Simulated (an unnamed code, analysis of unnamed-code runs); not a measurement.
# monolayer SrSn2As2 with Mg_Sn, part 3 of 3

Question: what does Mg_Sn cost in monolayer SrSn2As2, which spin state does it take, and where do its states lie against the vacuum level? Model: a cell of 45 host atoms with 1 Sn taken out and 1 Mg put in, with vacuum above and below.

unnamed code; plane-wave PAW DFT, PBE; supercells relaxed in a periodic cell with vacuum, the primitive cell and the final single points with the Coulomb interaction cut along the normal.

So far. Step 5 (Relaxing the neutral defect): With the common shift of the atoms taken out, the largest displacement is 0.64 Å, and the sheet with its defect is 0.00 Å thicker than the perfect one. Step 6 (Energies and states on the vacuum scale): With the cut-off the largest force on the relaxed structure is 0.009 eV/Å, so the structure stays at rest.

## (6) Energies and states on the vacuum scale (continued)

Level of this step: plane-wave PAW DFT, PBE, Coulomb cut-off along the normal; single point of a defect in a monolayer on the structure relaxed with PBE (unnamed code).

States next to the filling edge at the first k-point, on the run's own zero (eigenstates.tsv). The participation number counts the atoms that a state is spread over, of 45; bands count from 0.

```csv
spin,band,energy (eV),occupation,participation,largest share on,share
both,298,-4.982,2.00,25.7,Sn3,0.06
both,299,-4.950,2.00,24.7,As9,0.10
both,300,-4.950,2.00,24.7,As14,0.07
both,301,-4.830,2.00,26.0,As14,0.07
both,302,-4.830,2.00,26.0,As9,0.08
both,303,-4.244,2.00,37.6,As4,0.04
both,304,-3.348,0.00,30.5,Sn13,0.08
both,305,-3.340,0.00,27.4,Sn33,0.08
both,306,-3.318,0.00,33.5,Sn27,0.05
both,307,-3.318,0.00,33.5,Sn22,0.06
both,308,-3.229,0.00,34.6,Sn32,0.06
```

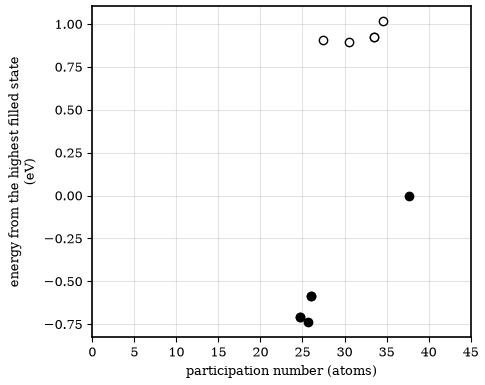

States next to the filling edge at the first k-point: energy against spread. Filled marks are occupied, open marks empty.

Under PBE at the first k-point of a 2×2×1 Γ-centred mesh, the highest filled state is spread over 38 of 45 atoms, and the lowest empty one, 0.90 eV above it, is spread over 31 of 45 atoms.

Löwdin populations of the atoms near the centre, and their excess over far atoms of the same element, which can also hold differences between inequivalent host sites (the log counts sites from 0):

```csv
atom,distance from the centre (Å),electrons,excess
Mg23,0.64,8.653,-
As9,2.84,16.114,0.310
As14,2.84,16.114,0.310
As29,2.84,16.114,0.310
Sn3,4.19,13.799,0.010
Sn8,4.20,13.799,0.010
Sn18,4.20,13.799,0.010
Sn28,4.20,13.799,0.010
```

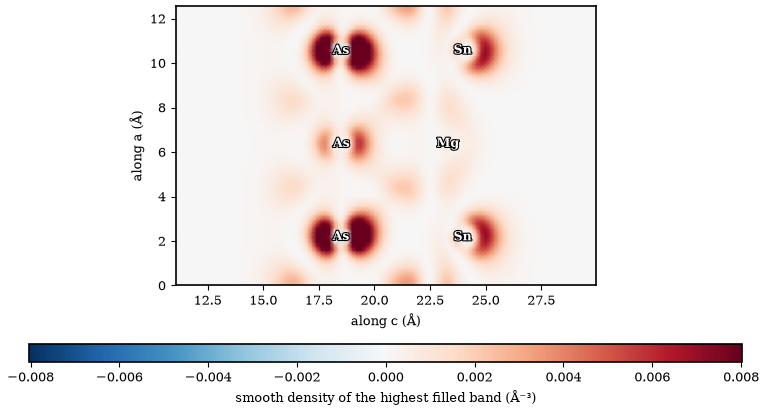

Smooth density of the highest filled band in the ca plane at fractional y = 0.556, through the centre, with atoms of Sn and As and Mg within 0.45 Å of it. The far vacuum is left out of the map.

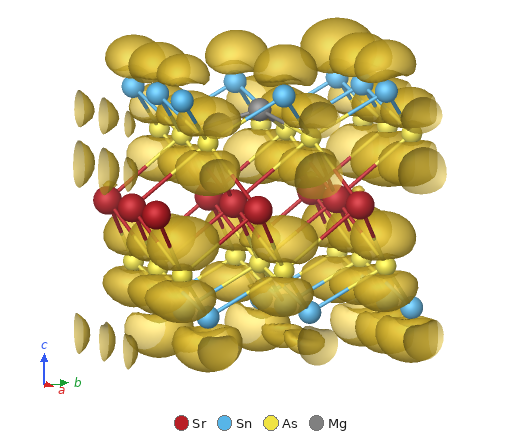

Surfaces of smooth density of the highest filled band = ±0.0032 Å⁻³, which hold about 50 % of the integral of its size. The two colours are the two signs.

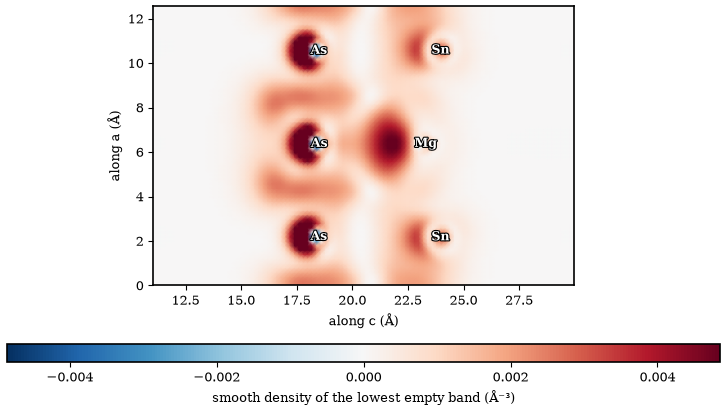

Smooth density of the lowest empty band in the ca plane at fractional y = 0.556, through the centre, with atoms of Sn and As and Mg within 0.45 Å of it. The far vacuum is left out of the map.

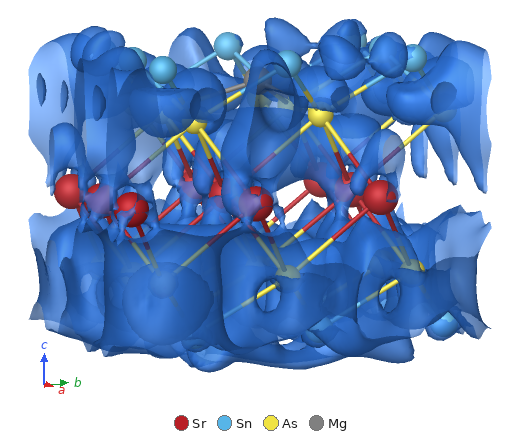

Surfaces of smooth density of the lowest empty band = ±0.0021 Å⁻³, which hold about 50 % of the integral of its size. The two colours are the two signs.

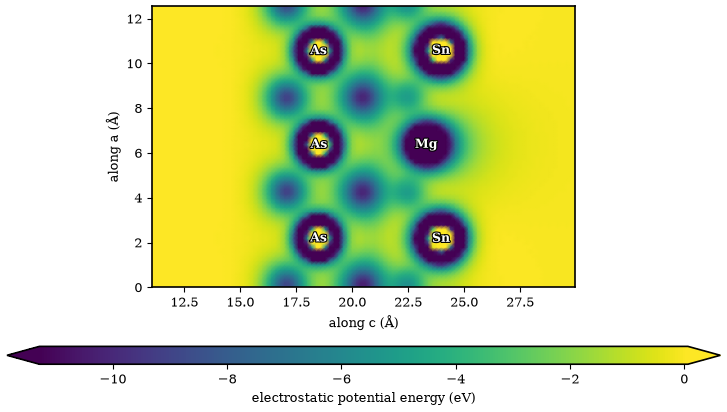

Electrostatic potential energy in the ca plane at fractional y = 0.556, through the centre, with atoms of Sn and As and Mg within 0.45 Å of it. With pseudopotentials it is smooth inside the atoms' cores, unlike the true potential. The far vacuum is left out of the map.

Formation energy from total energies, with Sn (alpha-Sn (diamond)) and Mg (hcp) as references:

```csv
total moment (μB),formation energy (eV)
0,-0.42
```

## (7) Summary of results

```json
{
  "valence top of the perfect sheet below vacuum": "4.29 eV",
  "gap of the perfect sheet (PBE)": "0.88 eV",
  "largest displacement, common shift taken out": "0.64 Å",
  "atoms nearest to the centre": "Mg 0.64, As 2.84, As 2.84, As 2.84, Sn 4.19, Sn 4.20, Sn 4.20, Sn 4.20, Sn 4.20, Sn 4.20, Sr 4.23, Sr 4.23, Sr 4.24 Å",
  "formation energy, elements as references (PBE)": "-0.42 eV",
  "moment of the lowest state among those obtained": "0 μB",
  "levels over 0.1 eV inside the gap, on about a quarter of the atoms or fewer": "0"
}
```

What this shows: Under PBE the neutral defect costs -0.42 eV against the perfect sheet and the elements' reference phases, so it is downhill from them, without spin polarisation, the only state obtained. At the first k-point no level inside the gap and clear of its edges is confined to about a quarter of the atoms or fewer. Keep in mind: the images lie 12.5 Å apart in the plane; semilocal functionals make the gap too small and spread bound carriers; Kohn–Sham levels are not transition levels, and excitons, strong in sheets, are left out; a free-standing sheet, no substrate.

Measured cost of this study's runs, whether or not they are used above (unnamed code, PBE, cutoff 420 eV), on shared hosts:

| run | formula | atoms | k-mesh | hardware | wall time |
| --- | --- | --- | --- | --- | --- |
| cell relaxation | Sn | 2 | 10×10×10 | 1 thread of Intel Xeon at 2.80GHz (Skylake/Cascade Lake) | 17 s |
| cell relaxation | Mg | 2 | 14×14×8 | 1 thread of Intel Xeon at 2.80GHz (Skylake/Cascade Lake) | 13 s |
| cell relaxation | SrSn2As2 | 5 | 9×9×1 | 4 threads of Arm Neoverse V2 | 25 s |
| SCF | SrSn2As2 | 45 | 1×1×1 | 4 threads of Arm Neoverse V2 | 15 s |
| SCF | SrSn2As2 | 45 | 2×2×1 | 4 threads of Arm Neoverse V2 | 28 s |
| relaxation of atoms | SrSn2As2 | 45 | 2×2×1 | 4 threads of Arm Neoverse V2 | 3.7 min |
| SCF and bands | SrSn2As2 | 5 | 6×6×1 | 4 threads of Arm Neoverse V2 | 7.6 s |
| relaxation of atoms | Sr9MgSn17As18 | 45 | 2×2×1 | 4 threads of Arm Neoverse V2 | 7.5 min |
| SCF | Sr9MgSn17As18 | 45 | 2×2×1 | 4 threads of Arm Neoverse V2 | 4.8 min |
| cell relaxation | Sr | 1 | 11×11×11 | 1 thread of Intel Xeon at 2.80GHz (Skylake/Cascade Lake) | 6.4 s |
| cell relaxation | As | 2 | 12×12×12 | 1 thread of Intel Xeon at 2.80GHz (Skylake/Cascade Lake) | 75 s |

[Logs are printed without paths, hosts, clocks, repeated set-up lines and the standing remarks that a program may print on its own settings, such as how far it seeks lower states.]

[Hosts, paths, dates, database ids (printed as entryN), source tags and the programs' standing remarks are cut or masked in the printed files.]

[Maps of the electrostatic potential energy from the unnamed code leave out the sawtooth potential of an applied field or a dipole correction, so their vacuum need not be flat.]
